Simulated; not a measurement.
# Where the states of a WSi₂(001) film live

A slab of WSi₂ (space group I4/mmm) with (001) faces, 12 atomic planes thick (a = 3.214 Å in the plane). The left map weighs each state by its share in the outer layers of one face and the vacuum above them, the right one by its share in a slice in the middle. Calculated with the PBE functional (a plane-wave cutoff of 420 eV and 12 × 12 × 1 k-points). Zero is the Fermi level.

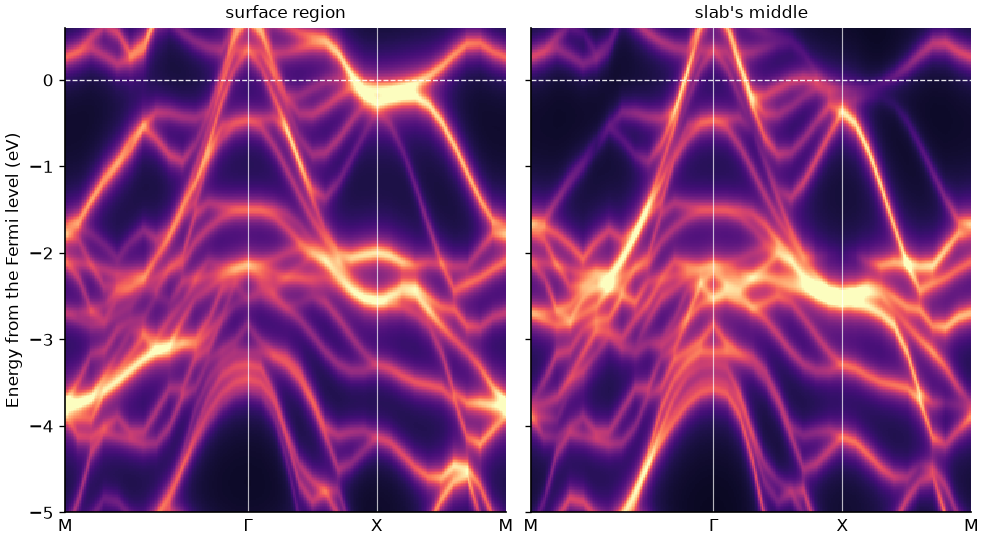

## Questions

1. Which states would you call surface states, and how can you tell?
2. Why are there so many separate lines?

## Answers

1. Those with their weight in the outer layers and next to none in the middle, such as the level at −2.00 eV at X. With only 12 planes, though, a film level with a node in the middle can look much the same.
2. The slab is 12 atomic planes thick, so each bulk band appears as a bundle of standing waves across the film.

Levels at the labelled points that keep to the outer layers:

| point | energy (eV) | weight in the two outer regions (%) | weight in the middle region (%) |
| --- | --- | --- | --- |
| X | −2.00 | 99 | 0 |
| X | −0.27 | 92 | 6 |
| M | −3.73 | 91 | 7 |

For comparison, half of all levels shown have more than 52 % of their weight in the outer regions and more than 41 % in the middle one. In a film of 12 planes other surface states can reach the middle too and so miss this list.

For this picture levels are drawn 180 meV wide (full width at half height), and joined by number between the computed points, so a crossing can look like a narrow gap; bright means much weight. Each panel has its own colour scale. The run has no spin–orbit coupling, which matters for W.

Run time: 57 s on 4 threads of AMD EPYC (Zen 3), shared host (SCF, states at listed k-points and DOS, PBE, Si2W, 12 atoms, k-mesh 12×12×1, cutoff 420 eV).
